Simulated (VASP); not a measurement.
## Gap, carriers and strain in AgCl

Aim: the gap of AgCl, the masses at its band edges and their response to strain. The start is a computed cell from the Materials Project.

Program: VASP 6.6.1. Level of theory: LDA; plane waves and PAW (Ag, Cl), in the first sound run; inputs show where later runs differ. Results are calculated unless marked as measured.

## (1) The structure

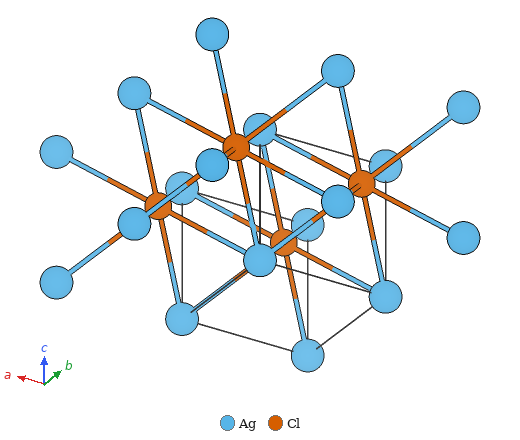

The cell as given, from a free direction (silver blue, chlorine orange). 2×2×1 cells are drawn. Some periodic images of atoms are drawn too.

## (2) Relaxation of the atoms

The cell is kept as given; the atoms are relaxed first, so that no residual force shifts the band edges.

Input file INCAR:

```
SYSTEM = AgCl
PREC = Accurate
ENCUT = 400
EDIFF = 1E-06
NELM = 100
ISMEAR = 0
SIGMA = 0.02
LREAL = .FALSE.
ALGO = Normal
GGA = CA
NBANDS = 15
LASPH = .TRUE.
LORBIT = 11
LWAVE = .FALSE.
LCHARG = .FALSE.
KPAR = 4
IBRION = 2
NSW = 40
ISIF = 2
EDIFFG = -0.005
```

Input file POSCAR:

```
AgCl
1.0
    3.4339730000      0.0000000000      0.0000000000
    0.0000000000      3.4339730000      0.0000000000
    0.0000000000      0.0000000000      3.4339730000
Ag Cl
1 1
Direct
    0.0000000000      0.0000000000      0.0000000000
    0.5000000000      0.5000000000      0.5000000000
```

Input file KPOINTS:

```
Automatic mesh
0
Gamma
8 8 8
0 0 0
```

Potentials, in the order of the species: Ag and Cl (LDA family, release 64).

Run with:

```bash
$ mpirun -np 4 vasp_std
```

The log of the run:

```text
[banner, memory and clock lines left out]
running    4 mpi-ranks, on    1 nodes
 distrk:  each k-point on    1 cores,    4 groups
 distr:  one band on    1 cores,    1 groups

 POSCAR found type information on POSCAR AgCl
 POSCAR found :  2 types and       2 ions
 LDA part: xc-table for (Slater(with rela. corr.)+CA(PZ))
 , standard interpolation
 POSCAR, INCAR and KPOINTS ok, starting setup
 FFT: planning ... GRIDC
 FFT: planning ... GRID_SOFT
 FFT: planning ... GRID
 WAVECAR not read
 entering main loop
       N       E                     dE             d eps       ncg     rms          rms(c)
DAV:   1     0.827204025208E+02    0.82720E+02   -0.74735E+03  1090   0.876E+02
DAV:   2    -0.389354333476E+01   -0.86614E+02   -0.78367E+02  1281   0.205E+02
DAV:   3    -0.665680196080E+01   -0.27633E+01   -0.27566E+01  1225   0.395E+01
DAV:   4    -0.667377813408E+01   -0.16976E-01   -0.16975E-01  1344   0.342E+00
DAV:   5    -0.667397215676E+01   -0.19402E-03   -0.19402E-03  1260   0.356E-01    0.559E+00
DAV:   6    -0.641339498858E+01    0.26058E+00   -0.44090E-01  1261   0.949E+00    0.388E+00
DAV:   7    -0.640370713549E+01    0.96879E-02   -0.10046E-01  1085   0.223E+00    0.202E+00
DAV:   8    -0.639809902107E+01    0.56081E-02   -0.79036E-03  1225   0.815E-01    0.331E-01
DAV:   9    -0.639772645707E+01    0.37256E-03   -0.49723E-04  1274   0.382E-01    0.672E-02
DAV:  10    -0.639773827277E+01   -0.11816E-04   -0.80245E-05  1225   0.808E-02    0.287E-02
DAV:  11    -0.639773799835E+01    0.27441E-06   -0.92458E-07   959   0.959E-03
   1 F= -.63977380E+01 E0= -.63977380E+01  d E =-.639774E+01
 curvature:   0.00 expect dE= 0.000E+00 dE for cont linesearch  0.000E+00
 trial: gam= 0.00000 g(F)=  0.000E+00 g(S)=  0.000E+00 ort = 0.000E+00 (trialstep = 0.100E+01)
 search vector abs. value=  0.100E-09
 reached required accuracy - stopping structural energy minimisation
```

Wall time 3.8 s (4 MPI ranks of Intel Xeon Platinum 8488C (Sapphire Rapids), shared host); peak memory 0.5 GiB; 12 s of CPU time.

The logs omit lines about the potential files and the build; timing stands in the text.

From OUTCAR (step 2):

```text
ion  position               nearest neighbor table
   1  0.000  0.000  0.000-   2 2.97   2 2.97   2 2.97   2 2.97   2 2.97   2 2.97   2 2.97   2 2.97

  LATTYP: Found a simple cubic cell.
 ALAT       =     3.4339730000

 Subroutine GETGRP returns: Found 48 space group operations
 (whereof 48 operations were pure point group operations)

The static configuration has the point symmetry O_h .

 Found     35 irreducible k-points:

   k-points           NKPTS =     35   k-points in BZ     NKDIM =     35   number of bands    NBANDS=     15

   dimension x,y,z NGX =    24 NGY =   24 NGZ =   24
   dimension x,y,z NGXF=    48 NGYF=   48 NGZF=   48

   ENCUT  =  400.0 eV  29.40 Ry    5.42 a.u.   5.60  5.60  5.60*2*pi/ulx,y,z

   NELECT =      18.0000    total number of electrons

 k-points in reciprocal lattice and weights: Automatic mesh
   0.00000000  0.00000000  0.00000000       0.002
   0.12500000  0.00000000  0.00000000       0.012
   0.25000000  0.00000000  0.00000000       0.012
   0.37500000  0.00000000  0.00000000       0.012
   0.50000000  0.00000000  0.00000000       0.006
   0.12500000  0.12500000  0.00000000       0.023
   0.25000000  0.12500000  0.00000000       0.047
   0.37500000  0.12500000  0.00000000       0.047
   0.50000000  0.12500000  0.00000000       0.023
[...]
0.50000000  0.50000000  0.37500000       0.012
   0.50000000  0.50000000  0.50000000       0.002

 average (electrostatic) potential at core
       1 -73.4114       2 -94.7676

 E-fermi :   3.7653

 k-point     1 :       0.0000    0.0000    0.0000
  band No.  band energies     occupation
    ...
      5       1.8215      2.00000
      6       1.8215      2.00000
      7       2.1643      2.00000
      8       2.1643      2.00000
      9       2.1643      2.00000
     10       3.9823      0.00000
     11      12.9648      0.00000
     12      12.9648      0.00000
     13      17.0127      0.00000
     14      17.0127      0.00000
    ...

 k-point     2 :       0.1250    0.0000    0.0000
  band No.  band energies     occupation
    ...
      5       1.4688      2.00000
      6       1.6798      2.00000
      7       1.8290      2.00000
      8       2.5741      2.00000
      9       2.5741      2.00000
     10       4.7608      0.00000
     11      12.9545      0.00000
     12      12.9605      0.00000
     13      16.2072      0.00000
     14      16.2072      0.00000
    ...

 k-point     3 :       0.2500    0.0000    0.0000
  band No.  band energies     occupation
    ...
      5       1.0899      2.00000
      6       1.7357      2.00000
      7       1.8471      2.00000
      8       3.1020      2.00000
      9       3.1020      2.00000
     10       5.9515      0.00000
     11      12.0811      0.00000
     12      12.9486      0.00000
     13      14.8683      0.00000
     14      14.8683      0.00000
    ...

  Total       -1.9718333     -1.9718333     -1.9718333     -0.0000000      0.0000000     -0.0000000
  in kB      -78.0171628    -78.0171628    -78.0171628     -0.0000000      0.0000000     -0.0000000
  external PRESSURE =     -78.0171628 kB  Pullay stress =       0.0000000 kB

  energy-cutoff  :      400.00
  volume of cell :       40.49
      direct lattice vectors                 reciprocal lattice vectors
     3.433973000  0.000000000  0.000000000     0.291207881  0.000000000  0.000000000
     0.000000000  3.433973000  0.000000000     0.000000000  0.291207881  0.000000000
     0.000000000  0.000000000  3.433973000     0.000000000  0.000000000  0.291207881

 POSITION                                       TOTAL-FORCE (eV/Angst)
 -----------------------------------------------------------------------------------
      0.00000      0.00000      0.00000         0.000000      0.000000      0.000000
      1.71699      1.71699      1.71699         0.000000      0.000000      0.000000
 -----------------------------------------------------------------------------------
    total drift:                                0.000000      0.000000     -0.000000

  FREE ENERGIE OF THE ION-ELECTRON SYSTEM (eV)
  ---------------------------------------------------
  free  energy   TOTEN  =        -6.3977379984 eV

  energy  without entropy=       -6.3977379984  energy(sigma->0) =       -6.39773800

 reached required accuracy - stopping structural energy minimisation

 total charge
# of ion       s       p       d       tot
------------------------------------------
    1        0.179   0.122   9.330   9.632
    2        1.607   3.416   0.000   5.024
--------------------------------------------------
tot          1.787   3.539   9.330  14.655

[... 3 further parts left out ...]
```

The gap is read on the k-mesh alone, so it is an upper bound where the band edges lie off the mesh. The run keeps the 48 symmetry operations of its start, so it cannot find a distortion of lower symmetry.

The forces vanish from the start, and no atom moves.

Numbers from this step:

| Item | Value |
| --- | --- |
| electronic cycles | 11 |
| electrons | 18 |
| bands | 15 |
| irreducible k-points | 35 |
| symmetry operations | 48 |
| free energy (TOTEN) | -6.398 eV |
| Fermi energy | 3.765 eV |
| pressure | -7.802 GPa |
| metallic | no |
| valence top at k | 0.5, 0, 0 |
| conduction bottom at k | 0, 0, 0 |
| least direct gap at k | 0, 0, 0 |
| gap on the k-mesh | 0.3045 eV |
| least direct gap on the k-mesh | 1.818 eV |

## (3) Bands on a dense mesh

A dense even mesh and a path are solved together, since either alone can miss a band edge.

INCAR, as its differences from that of step 2:

```diff
@@ -10,3 +10,3 @@
 GGA = CA
-NBANDS = 15
+NBANDS = 21
 LASPH = .TRUE.
@@ -16,5 +16,2 @@
 KPAR = 4
-IBRION = 2
-NSW = 40
 ISIF = 2
-EDIFFG = -0.005
```

POSCAR is that of step 2.

Input file KPOINTS:

```
Automatic mesh
0
Gamma
12 12 12
0 0 0
```

Input file KPOINTS_OPT:

```
Line mode
24
Line-mode
Reciprocal
  0.00000000   0.00000000   0.00000000 GAMMA
  0.00000000   0.50000000   0.00000000 X

  0.00000000   0.50000000   0.00000000 X
  0.50000000   0.50000000   0.00000000 M

  0.50000000   0.50000000   0.00000000 M
  0.00000000   0.00000000   0.00000000 GAMMA

  0.00000000   0.00000000   0.00000000 GAMMA
  0.50000000   0.50000000   0.50000000 R

  0.50000000   0.50000000   0.50000000 R
  0.00000000   0.50000000   0.00000000 X

  0.50000000   0.50000000   0.00000000 M
  0.50000000   0.50000000   0.50000000 R
```

Run with:

```bash
$ mpirun -np 4 vasp_std
```

The log of the run:

```text
[... set-up lines as in an earlier step ...]
 entering main loop
       N       E                     dE             d eps       ncg     rms          rms(c)
DAV:   1     0.882350492307E+02    0.88235E+02   -0.70008E+03  3632   0.623E+02
DAV:   2    -0.322587856029E+01   -0.91461E+02   -0.82695E+02  4196   0.171E+02
DAV:   3    -0.665377991106E+01   -0.34279E+01   -0.33991E+01  4267   0.335E+01
DAV:   4    -0.667388230181E+01   -0.20102E-01   -0.20100E-01  3972   0.285E+00
DAV:   5    -0.667408706468E+01   -0.20476E-03   -0.20476E-03  4292   0.277E-01    0.559E+00
DAV:   6    -0.641558759393E+01    0.25850E+00   -0.22588E-01  4081   0.679E+00    0.392E+00
DAV:   7    -0.640393002458E+01    0.11658E-01   -0.67076E-02  4103   0.133E+00    0.200E+00
DAV:   8    -0.639830403220E+01    0.56260E-02   -0.60543E-03  3893   0.544E-01    0.271E-01
DAV:   9    -0.639804963937E+01    0.25439E-03   -0.20472E-04  4399   0.233E-01    0.633E-02
DAV:  10    -0.639805854584E+01   -0.89065E-05   -0.63070E-05  3938   0.571E-02    0.245E-02
DAV:  11    -0.639805676197E+01    0.17839E-05   -0.16993E-06  4018   0.101E-02    0.538E-03
DAV:  12    -0.639805666186E+01    0.10011E-06   -0.10033E-06  2559   0.584E-03
   1 F= -.63980567E+01 E0= -.63980567E+01  d E =-.493463E-17
 Start KPOINTS_OPT (optional k-point list driver)
k-point batch [1-84\144]
       N       E                     dE             ncg
DAV:   1     0.826312728156E+04   -0.19847E+05     3656
DAV:   2     0.565907759609E+03   -0.76972E+04     4086
DAV:   3     0.283952408811E+03   -0.28196E+03     4294
DAV:   4     0.282284531711E+03   -0.16679E+01     3841
DAV:   5     0.282266200335E+03   -0.18331E-01     4384
DAV:   6     0.282265926046E+03   -0.27429E-03     3976
DAV:   7     0.282265921539E+03   -0.45069E-05     3929
DAV:   8     0.282265921189E+03   -0.34939E-06     2646
k-point batch [85-144\144]
       N       E                     dE             ncg
DAV:   1     0.896568112447E+04   -0.31617E+05     2560
DAV:   2     0.345883468049E+04   -0.55068E+04     3125
DAV:   3     0.326333731712E+04   -0.19550E+03     3034
DAV:   4     0.326220398589E+04   -0.11333E+01     2962
DAV:   5     0.326219194960E+04   -0.12036E-01     2992
DAV:   6     0.326219176908E+04   -0.18052E-03     2956
DAV:   7     0.326219176622E+04   -0.28573E-05     2618
DAV:   8     0.326219176600E+04   -0.21942E-06     1977
```

Run time: 17 s. Hardware: 4 MPI ranks; peak memory 0.71 GiB; 64 s of CPU time.

Parts of OUTCAR (step 3):

```text
The static configuration has the point symmetry O_h .

 Found     84 irreducible k-points:

   k-points           NKPTS =     84   k-points in BZ     NKDIM =     84   number of bands    NBANDS=     21

   NELECT =      18.0000    total number of electrons

 E-fermi :   3.7868

 k-point     1 :       0.0000    0.0000    0.0000
  band No.  band energies     occupation
    ...
      5       1.8217      2.00000
      6       1.8217      2.00000
      7       2.1642      2.00000
      8       2.1642      2.00000
      9       2.1642      2.00000
     10       3.9824      0.00000
     11      12.9648      0.00000
     12      12.9648      0.00000
     13      17.0127      0.00000
     14      17.0127      0.00000
    ...

 k-point     2 :       0.0833    0.0000    0.0000
  band No.  band energies     occupation
    ...
      5       1.6128      2.00000
      6       1.8251      2.00000
      7       1.8551      2.00000
      8       2.3988      2.00000
      9       2.3988      2.00000
     10       4.3932      0.00000
     11      12.9628      0.00000
     12      12.9865      0.00000
     13      16.6091      0.00000
     14      16.6091      0.00000
    ...

  Total       -1.9749678     -1.9749678     -1.9749678      0.0000000      0.0000000     -0.0000000
  in kB      -78.1411820    -78.1411820    -78.1411820      0.0000000      0.0000000     -0.0000000
  external PRESSURE =     -78.1411820 kB  Pullay stress =       0.0000000 kB

  FREE ENERGIE OF THE ION-ELECTRON SYSTEM (eV)
  ---------------------------------------------------
  free  energy   TOTEN  =        -6.3980566619 eV

  energy  without entropy=       -6.3980566619  energy(sigma->0) =       -6.39805666

 total charge
# of ion       s       p       d       tot
------------------------------------------
    1        0.180   0.122   9.330   9.632
    2        1.607   3.416   0.000   5.023
--------------------------------------------------
tot          1.787   3.538   9.330  14.655

[... 7 parts as in an earlier step ...]

[... 6 further parts left out ...]
```

Numbers from this step:

```yaml
electronic_cycles: 12
bands: 21
irreducible_k_points: 84
fermi_energy: 3.787 eV
pressure: -7.814 GPa
least_gap_on_mesh_and_path: 0.3045 eV
least_direct_gap_on_mesh_and_path: 1.818 eV
```

Electronic bands along the path, in eV, zero at the valence-band top; v1 is the highest filled band, c1 the lowest empty one:

```tsv
point	v4	v3	v2	v1	c1	c2	c3	c4
Γ	-1.86	-1.51	-1.51	-1.51	0.30	9.29	9.29	13.33
X	-1.80	-1.48	0.00	0.00	4.63	5.31	9.25	9.80
M	-2.15	-2.15	-1.55	-0.87	2.55	8.67	8.67	10.46
Γ	-1.86	-1.51	-1.51	-1.51	0.30	9.29	9.29	13.33
R	-1.53	-0.19	-0.19	-0.19	4.53	4.53	4.53	6.44
X	-1.80	-1.48	0.00	0.00	4.63	5.31	9.25	9.80
jump to M	-2.15	-2.15	-1.55	-0.87	2.55	8.67	8.67	10.46
R	-1.53	-0.19	-0.19	-0.19	4.53	4.53	4.53	6.44
```

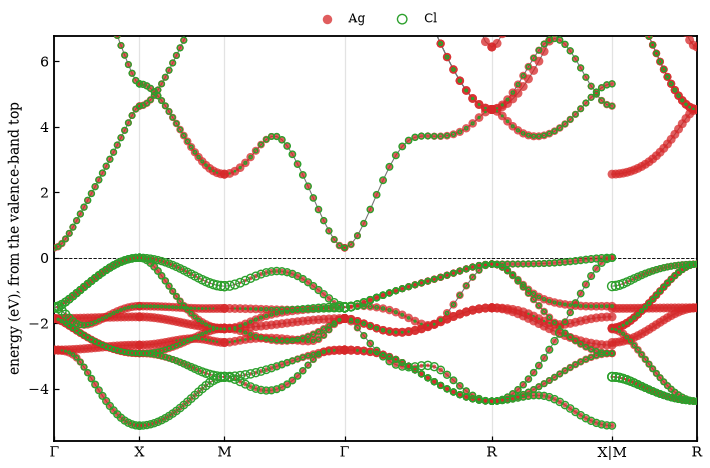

Electronic bands along the path; dots are coloured as in the legend, and their area grows with the weight.

The path shows an indirect gap of 0.30 eV (valence top at X, conduction bottom at Γ). The least direct gap is 1.82 eV.

## (4) Effective masses

Masses follow from the curvature at each edge; two step lengths test the parabola and the numerical noise.

Input file INCAR:

```
SYSTEM = AgCl
PREC = Accurate
ENCUT = 400
EDIFF = 1E-08
NELM = 100
ISMEAR = 0
SIGMA = 0.02
LREAL = .FALSE.
ALGO = Normal
GGA = CA
NBANDS = 15
LASPH = .TRUE.
LORBIT = 11
LWAVE = .FALSE.
LCHARG = .FALSE.
KPAR = 4
```

POSCAR is that of step 3.

Input file KPOINTS:

```
Automatic mesh
0
Gamma
8 8 8
0 0 0
```

Input file KPOINTS_OPT:

```
points round the band edges
26
Reciprocal
  0.5000000000   0.0000000000   0.0000000000 1
  0.0000000000   0.0000000000   0.0000000000 1
  0.4956277298   0.0000000000   0.0000000000 1
  0.5043722702   0.0000000000   0.0000000000 1
  0.5000000000  -0.0043722702   0.0000000000 1
  0.5000000000   0.0043722702   0.0000000000 1
  0.5000000000   0.0000000000  -0.0043722702 1
  0.5000000000   0.0000000000   0.0043722702 1
  0.4836039867   0.0000000000   0.0000000000 1
  0.5163960133   0.0000000000   0.0000000000 1
  0.5000000000  -0.0163960133   0.0000000000 1
  0.5000000000   0.0163960133   0.0000000000 1
  0.5000000000   0.0000000000  -0.0163960133 1
  0.5000000000   0.0000000000   0.0163960133 1
 -0.0043722702   0.0000000000   0.0000000000 1
  0.0043722702   0.0000000000   0.0000000000 1
  0.0000000000  -0.0043722702   0.0000000000 1
  0.0000000000   0.0043722702   0.0000000000 1
  0.0000000000   0.0000000000  -0.0043722702 1
  0.0000000000   0.0000000000   0.0043722702 1
 -0.0163960133   0.0000000000   0.0000000000 1
  0.0163960133   0.0000000000   0.0000000000 1
  0.0000000000  -0.0163960133   0.0000000000 1
  0.0000000000   0.0163960133   0.0000000000 1
  0.0000000000   0.0000000000  -0.0163960133 1
  0.0000000000   0.0000000000   0.0163960133 1
```

Run with:

```bash
$ mpirun -np 4 vasp_std
```

The log of the run:

```text
[... set-up lines as in an earlier step ...]
 entering main loop
       N       E                     dE             d eps       ncg     rms          rms(c)
[... 10 cycles as in an earlier step ...]
DAV:  11    -0.639773800467E+01    0.26809E-06   -0.98729E-07  1323   0.959E-03    0.283E-03
DAV:  12    -0.639773800078E+01    0.38981E-08   -0.51341E-08  1324   0.340E-03
   1 F= -.63977380E+01 E0= -.63977380E+01  d E =-.617833E-12
 Start KPOINTS_OPT (optional k-point list driver)
k-point batch [1-26\26]
       N       E                     dE             ncg
DAV:   1     0.279691404188E+04   -0.35762E+04      804
DAV:   2     0.500805354239E+03   -0.22961E+04      948
DAV:   3     0.430392018795E+03   -0.70413E+02      927
DAV:   4     0.429989642117E+03   -0.40238E+00      990
DAV:   5     0.429984585340E+03   -0.50568E-02      920
DAV:   6     0.429984501871E+03   -0.83469E-04      997
DAV:   7     0.429984500317E+03   -0.15538E-05      927
DAV:   8     0.429984500289E+03   -0.28221E-07      941
DAV:   9     0.429984500286E+03   -0.28513E-08      705
```

Wall time 5 s (4 MPI ranks); peak memory 0.54 GiB; 18 s of CPU time.

From OUTCAR (step 4):

```text
The static configuration has the point symmetry O_h .

 Found     35 irreducible k-points:

   NELECT =      18.0000    total number of electrons

 E-fermi :   3.7655

 k-point     1 :       0.0000    0.0000    0.0000
  band No.  band energies     occupation
    ...
      5       1.8213      2.00000
      6       1.8213      2.00000
      7       2.1646      2.00000
      8       2.1646      2.00000
      9       2.1646      2.00000
     10       3.9823      0.00000
     11      12.9649      0.00000
     12      12.9649      0.00000
     13      17.0127      0.00000
     14      17.0127      0.00000
    ...

 k-point     2 :       0.1250    0.0000    0.0000
  band No.  band energies     occupation
    ...
      5       1.4688      2.00000
      6       1.6799      2.00000
      7       1.8288      2.00000
      8       2.5742      2.00000
      9       2.5742      2.00000
     10       4.7609      0.00000
     11      12.9546      0.00000
     12      12.9606      0.00000
     13      16.2072      0.00000
     14      16.2072      0.00000
    ...

  Total       -1.9712360     -1.9712360     -1.9712360      0.0000000     -0.0000000      0.0000000
  in kB      -77.9935308    -77.9935308    -77.9935308      0.0000000     -0.0000000      0.0000000
  external PRESSURE =     -77.9935308 kB  Pullay stress =       0.0000000 kB

  FREE ENERGIE OF THE ION-ELECTRON SYSTEM (eV)
  ---------------------------------------------------
  free  energy   TOTEN  =        -6.3977380008 eV

  energy  without entropy=       -6.3977380008  energy(sigma->0) =       -6.39773800

 total charge
# of ion       s       p       d       tot
------------------------------------------
    1        0.179   0.122   9.330   9.632
    2        1.607   3.416   0.000   5.023
--------------------------------------------------
tot          1.787   3.539   9.330  14.655

[... 9 parts as in an earlier step ...]

[... 5 further parts left out ...]
```

Numbers from this step:

```yaml
bands: 15
irreducible_k_points: 35
fermi_energy: 3.765 eV
pressure: -7.799 GPa
```

Central differences; holes have negative curvature. Effective masses along the Cartesian axes:

```tsv
edge	band from the gap	direction	step (Å⁻¹)	mass (electron masses)
VBM	-1	x	0.008	-1.184
VBM	-2	x	0.008	-1.184
VBM	-1	y	0.008	-2.054
VBM	-2	y	0.008	-0.3225
VBM	-1	z	0.008	-2.055
VBM	-2	z	0.008	-0.3225
VBM	-1	x	0.03	-1.186
VBM	-2	x	0.03	-1.186
VBM	-1	y	0.03	-2.066
VBM	-2	y	0.03	-0.3255
VBM	-1	z	0.03	-2.066
VBM	-2	z	0.03	-0.3255
CBM	1	x	0.008	0.1737
CBM	1	y	0.008	0.1737
CBM	1	z	0.008	0.1737
CBM	1	x	0.03	0.1754
CBM	1	y	0.03	0.1754
CBM	1	z	0.03	0.1754
```

At -7.8 GPa the cell is away from the equilibrium volume of this level: left free, it would shrink.

(Part 1 of 6 ends here.)

[Lines on the potential files, build, host, timing and source positions are cut from VASP's logs without a mark.]

[Logs are printed without paths, hosts, clocks, repeated set-up lines and the standing remarks that a program may print on its own settings, such as how far it seeks lower states.]

[Hosts, paths, dates, database ids (printed as entryN), source tags and the programs' standing remarks are cut or masked in the printed files.]

[In band tables of VASP the shares of atoms and orbitals are scaled to a sum of 1 inside the atoms' spheres.]
